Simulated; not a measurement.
System: MgAu.

```
Mg Au
1.0
     0.00000    4.59361    0.00492
     0.00000   -0.00511   -4.74130
    -3.24817    0.00000    0.00000
Mg Au
2 2
Direct
  0.00000 0.00000 0.00000
  0.50000 0.50000 0.00000
  0.00000 0.50000 0.50000
  0.50000 0.00000 0.50000
```

Space group Cmmm; computed without spin polarisation.

Computed with DFT PBE, scalar-relativistic, plane waves, PAW.

What will maps of the valence pseudo-density and electron localisation function show?

Mg–Au (2.81 Å): the density is about 0.23 e/Å³ at the midpoint, with its minimum of 0.15 e/Å³ about 1.1 Å from Mg; the ELF is about 0.35 at the midpoint.
Mg–Au (2.87 Å): ρ is about 0.21 e/Å³ halfway; the ELF is about 0.35 at the midpoint.

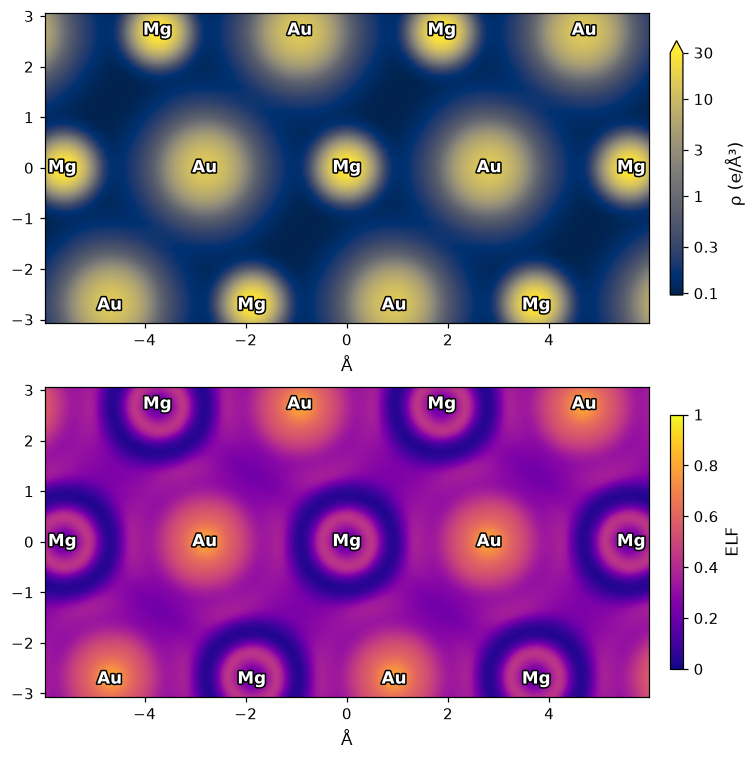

Computed valence pseudo-density and electron localisation function on the (111) plane of the conventional cell, in this order. 

In a PAW calculation such maps are meaningful between the atoms, not at the nuclei.

Cost: the PBE cell relaxation behind this (2 atoms in its input) took 12 s of wall time on 2 threads of Intel Xeon 6975P-C (Granite Rapids), with a peak memory of 0.55 GiB. The host was shared, and the program was a development build.
